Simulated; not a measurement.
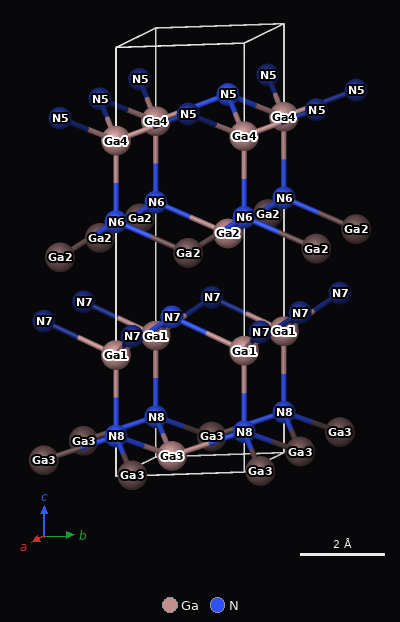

*The structure (ball-and-stick view of the cell of the calculation, seen slightly off an axis; neighbours outside the cell are drawn fainter; atoms are numbered from 1 in the order of the input).*

Near neighbours in the crystal (not all of them lie inside the picture): Ga has 4 N at 1.95 Å; Ga has 3 N at 1.93 Å; N has 3 Ga at 1.95 Å; N has 4 Ga at 1.93 to 1.95 Å.

# Run report: GaN, single-point calculation

GaN (8 atoms in the cell), computed with DFT r2SCAN, scalar-relativistic, plane waves, PAW, no spin polarisation.

The structure derives from a Materials Project entry. Figures and captions count atoms from 1; the log counts them from 0 in places.

Input file:
```yaml
crystal:
  lattice:
    - [3.1259004174, 0.0, 0.0]
    - [-1.5629502087, 2.7071091712, 0.0]
    - [0.0, 0.0, 10.3494839115]
  atoms:
    - { symbol: Ga, position: [0.0, 0.0, 0.2829455737] }
    - { symbol: Ga, position: [0.3333333333, 0.6666666667, 0.5293819631] }
    - { symbol: Ga, position: [0.6666666667, 0.3333333333, 0.0293819631] }
    - { symbol: Ga, position: [0.0, 0.0, 0.7829455737] }
    - { symbol: "N", position: [0.3333333333, 0.6666666667, 0.8534713537] }
    - { symbol: "N", position: [0.0, 0.0, 0.5942011095] }
    - { symbol: "N", position: [0.6666666667, 0.3333333333, 0.3534713537] }
    - { symbol: "N", position: [0.0, 0.0, 0.0942011095] }
basis:
  ecutwfc: 500
kpoints:
  mp_grid: { grid: [12, 12, 2] }
hamiltonian:
  xc: r2scan
scf:
  occupations: { method: gaussian, width: 0.05 }
output:
  forces: true
  stress: true
  eigenvalues: true
```

Hardware: 2 threads of Intel Xeon @ 2.50GHz (Skylake/Cascade Lake), 189 GiB of memory available, shared host.

Run as:
```bash
dft run input.yaml --threads 2 --pin off --max-ram 5120MiB --backend cpu --events-out ev --progress --plain --runs-dir out
```

What the program printed:
```
Engine: dft, x86_64-unknown-linux-gnu
Pseudopotentials: kind: paw
Pseudopotential: Ga, paw, valence charge 13, recommended cutoff 500 eV (meta_gga), Ga.paw
Pseudopotential: N, paw, valence charge 5, recommended cutoff 500 eV (meta_gga), N.paw
Functional definition: r2SCAN
  parameter k0 = 0.174
  parameter k1 = 0.065
  parameter a1 = 4.9479
  exchange = r2scan_x(k0 = k0, k1 = k1, a1 = a1)
  correlation = r2scan_c
Crystal: 8 atoms, lattice volume = 87.579 Å³
Basis set: ecut = 500 eV, 2209 PW (Γ), exchange–correlation on 96×96×320 points (64 copies of the dense FFT grid, shifted against one another)
Bands: 44, of which v1, the nominal top of the filled ones, is band 36 counted from 1 (35 counted from 0)
Symmetry: 12 space group operations
Space group: P63mc (ITA 186), of the structure as read, at distance tolerance 4.4e-5 Å
k-points: 38 of 288
Non-local potential: Ga, projectors of the file, l = 0: 2, l = 1: 2, l = 2: 3, l = 3: 1
Non-local potential: N, projectors of the file, l = 0: 2, l = 1: 2, l = 2: 1
PAW form: soft (Blöchl's): semilocal exchange-correlation on the pseudo side does not see the compensation charge
PAW frozen core: Ga, regenerated for the run's functional (the file was generated under x = pbe(κ = 0.804, μ = 0.2195149727645171), c = pbe(β = 0.06672455060314922))
PAW frozen core: N, regenerated for the run's functional (the file was generated under x = pbe(κ = 0.804, μ = 0.2195149727645171), c = pbe(β = 0.06672455060314922))
PAW one-centre angular grid: Ga, 590 points (default); XC on 160 Gauss nodes
PAW one-centre angular grid: N, 302 points (default); XC on 160 Gauss nodes
Initial density: superposition of atomic densities (neutral atoms: chi_scale 0, normalization atom), corrected by the library's trained network
Initial wavefunctions: pseudopotential atomic-orbital guess
Functional: x = r2scan, c = r2scan; τ floored in thin density (d = 2e-4 eV/Å³)
SCF iter   1: F=—  HF=-16703.065549 eV  |F-HF|=—  |Δ(HF+E_count)|=         —  Δρ=1.42e-2  dr2=8.55e-2  dr2_τ=3.82e-1  ethr=1.77e-3  ⟨swp⟩=6.0  Hψ=6004  notcnv=0  defer=11
preconditioner: auto → Resta (q_TF=auto, 2.641 Å⁻¹)  ε∞=4.7  [insulator: Δε(μ)=1.725 eV  Ē_g=17.466 eV  σ=0.050 eV  W_gap=1.00  n_scr=38 (ndim 8)  ℏωp=33.7 eV  f_vac=0.001  D(μ)=0.00/eV (n_scr^D=0)  ε∞_Penn≈4.7]
SCF iter   2: F=—  HF=-16703.192968 eV  |F-HF|=—  |Δ(HF+E_count)|=   1.27e-1  Δρ=6.79e-3  dr2=2.77e-2  dr2_τ=5.10e-4  ethr=1.19e-4  ⟨swp⟩=2.0  Hψ=3525  notcnv=0  defer=123
SCF iter   3: F=—  HF=-16703.191381 eV  |F-HF|=—  |Δ(HF+E_count)|=   1.59e-3  Δρ=3.93e-3  dr2=6.40e-3  dr2_τ=3.06e-4  ethr=3.85e-5  ⟨swp⟩=2.3  Hψ=2365  notcnv=0  defer=85
automatic band count: iteration 3 solves 43 bands in place of 44: the levels show a gap, and the empty bands left out lie too high to hold charge; the band table lists the bands solved (type scf.n_extra_bands for more)
SCF iter   4: F=—  HF=-16703.191346 eV  |F-HF|=—  |Δ(HF+E_count)|=   3.56e-5  Δρ=4.64e-4  dr2=1.62e-4  dr2_τ=5.03e-5  ethr=8.89e-6  ⟨swp⟩=2.0  Hψ=2917  notcnv=0  defer=85
SCF iter   5: F=—  HF=-16703.191412 eV  |F-HF|=—  |Δ(HF+E_count)|=   6.59e-5  Δρ=1.97e-4  dr2=1.81e-5  dr2_τ=1.71e-6  ethr=2.25e-7  ⟨swp⟩=2.0  Hψ=2884  notcnv=0  defer=85
SCF iter   6: F=—  HF=-16703.191425 eV  |F-HF|=—  |Δ(HF+E_count)|=   1.31e-5  Δρ=4.83e-5  dr2=2.00e-6  dr2_τ=6.64e-8  ethr=2.51e-8  ⟨swp⟩=2.0  Hψ=2799  notcnv=0  defer=85
SCF iter   7: F=—  HF=-16703.191424 eV  |F-HF|=—  |Δ(HF+E_count)|=   9.18e-7  Δρ=1.85e-5  dr2=3.08e-7  dr2_τ=1.57e-8  ethr=2.78e-9  ⟨swp⟩=2.0  Hψ=2909  notcnv=0  defer=85
SCF iter   8: F=-16703.191424 eV  HF=-16703.191424 eV  |F-HF|=3.26e-8  |Δ(HF+E_count)|=   2.80e-8  Δρ=8.77e-6  dr2=7.31e-8  dr2_τ=3.88e-9  ethr=1.39e-10  ⟨swp⟩=9.1  Hψ=7084  notcnv=0
SCF 1 converged in 8 iterations: F = -16703.191424 eV  dr2 = 7.31e-8
  greatest PAW one-centre occupation: 0.995 electrons in one spin orbital (limit 2), on the Ga atom at site 1 (counted from 0), in its partial waves of l = 2
```

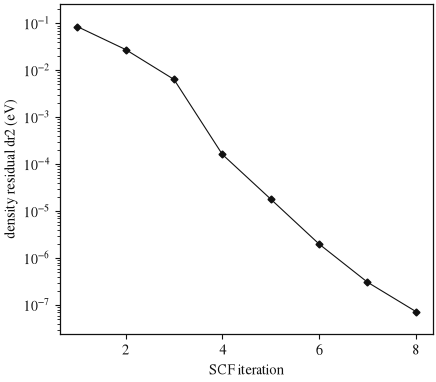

*Convergence of the self-consistent field: density residual dr2 against the SCF iteration.*

The residual falls at every step.

```
SCF converged after 8 iterations
Free energy (F): -16703.191424 eV
Harris-Foulkes:  -16703.191424 eV  (|F-HF|=3.26e-8)
Internal energy: -16703.191424 eV  (E = F + TS)
E sigma→0 (E₀):  -16703.191424 eV
Fermi energy:    11.224201 eV
--- Per-component energies (eV) ---
  E_band       = -21.472456
  E_kinetic    = 987.539893
  E_local      = -7527.345265  (includes V_loc(G=0)·N_el)
  E_nonlocal   = 1907.657377
  E_hartree    = 3482.819718
  E_xc         = -486.241406
  E_vxc        = -572.961236  (∫ρ·V_xc dr)
  E_paw        = -8551.208738  (= ΣΔE_a)
  E_vpaw       = -1813.044015  (= ΣTr[D̂ρ^β])
  E_aug_tail   = -0.000103  (compensation charges beyond the density's cutoff)
  E_vtau       = 31.037246  (kinetic-family band-sum trace: ∫τ·v_τ [+ j·A + Jᵃ·Aᵃ] dr)
  E_ewald      = -6513.682361
  E_core_change = -2.730538  (= ΣΔE_core)
  E_smearing   = -0.000000  (= −TS)
  E_closure    = 0.000000  (closes the sum)
  Σ components = -16703.191424   (vs F -16703.191424, Δ=0.00e0)
--- Forces (eV/Å), atoms counted from 1 ---
  atom   1  Ga     0.00000000     0.00000000    -0.00109549
  atom   2  Ga     0.00000000     0.00000000    -0.00047610
  atom   3  Ga     0.00000000    -0.00000000    -0.00047610
  atom   4  Ga     0.00000000    -0.00000000    -0.00109549
  atom   5  N     -0.00000000    -0.00000000    -0.00020797
  atom   6  N      0.00000000    -0.00000000     0.00176714
  atom   7  N      0.00000000     0.00000000    -0.00020797
  atom   8  N      0.00000000     0.00000000     0.00176714
  max |Σ_I F_I| component: 2.48e-5 eV/Å
--- Stress (GPa, compression-positive) ---
       -0.016415      -0.000000       0.000000
       -0.000000      -0.016415      -0.000000
        0.000000      -0.000000      -0.022440
  P = ⅓ Tr σ = -0.0184 GPa (-0.184 kbar)
--- Band table (eV; the first three rows and the last of 38) ---
  k-point 0: bands = ["-6.8808", "-6.4479", "-5.8608", "-5.5284", "-4.1539", "-4.1539", "-4.1490", "-4.1490", "-4.0628", "-4.0031", "-3.9320", "-3.9320", "-3.9266", "-3.9266", "-3.7530", "-3.7530", "-3.7503", "-3.7503", "-3.4730", "-3.4730", "-3.4693", "-3.4693", "-3.4243", "-2.7281", "3.0131", "5.7425", "6.5648", "9.4398", "9.4398", "9.4570", "9.4570", "10.0312", "10.0312", "10.0319", "10.0319", "10.3396", "12.1088", "14.7055", "15.3018", "15.4080", "18.8097", "19.2621", "19.7828"]
  k-point 1: bands = ["-6.7092", "-6.7092", "-5.6478", "-5.6478", "-4.1514", "-4.1514", "-4.1514", "-4.1514", "-4.0424", "-4.0424", "-3.9295", "-3.9295", "-3.9295", "-3.9295", "-3.7515", "-3.7515", "-3.7515", "-3.7515", "-3.4712", "-3.4712", "-3.4712", "-3.4712", "-3.0908", "-3.0908", "3.9678", "3.9678", "8.6304", "8.6304", "9.4485", "9.4485", "9.4485", "9.4485", "10.0314", "10.0314", "10.0314", "10.0314", "13.5208", "13.5208", "15.4619", "15.4619", "19.0167", "19.0167", "20.6466"]
  k-point 2: bands = ["-6.8041", "-6.3957", "-5.8129", "-5.5159", "-4.1602", "-4.1561", "-4.1432", "-4.1388", "-4.0336", "-3.9873", "-3.9367", "-3.9285", "-3.9250", "-3.9034", "-3.7400", "-3.7395", "-3.7363", "-3.7266", "-3.5124", "-3.4823", "-3.4739", "-3.4691", "-3.3567", "-2.6604", "3.1282", "5.7357", "6.5867", "8.8282", "9.1262", "9.1918", "9.2587", "9.4209", "9.6476", "9.8178", "10.0653", "10.2962", "12.7461", "14.9917", "15.6227", "15.8761", "18.6609", "18.8450", "19.2431"]
  k-point 37: bands = ["-5.8587", "-5.8587", "-5.2649", "-5.2649", "-4.1049", "-4.1049", "-4.0261", "-4.0261", "-3.9903", "-3.9903", "-3.8595", "-3.8595", "-3.6467", "-3.6467", "-3.6356", "-3.6356", "-3.5387", "-3.5387", "-3.5068", "-3.5068", "-2.0005", "-2.0005", "-1.7015", "-1.7015", "3.8468", "3.8468", "4.2006", "4.2006", "5.3375", "5.3375", "6.1136", "6.1136", "7.7122", "7.7122", "9.1732", "9.1732", "14.2009", "14.2009", "17.8037", "17.8037", "17.8719", "17.8719", "19.3008"]
```

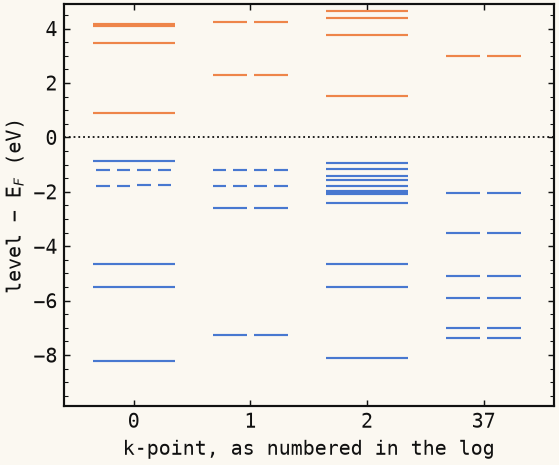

*Kohn–Sham levels near the Fermi level (dotted) at the few k-points that the log prints; levels within 0.02 eV of each other stand side by side.*

Among these points the highest filled and lowest empty levels are 1.77 eV apart, which is the gap on the mesh.

Key numbers:

| quantity | value |
| --- | --- |
| outcome | converged |
| space group (tolerance 0.01 Å) | P6₃mc (186) |
| electrons treated | 72 |
| free energy | −16703.1914 eV |
| Fermi energy | 11.224 eV |
| gap on the k-point mesh | 1.77 eV |
| pressure | −0.02 GPa |
| largest force (length of the vector) | 0.002 eV/Å |
| wall time | 25 s (CPU time 47 s) |
| peak memory | 0.58 GiB |
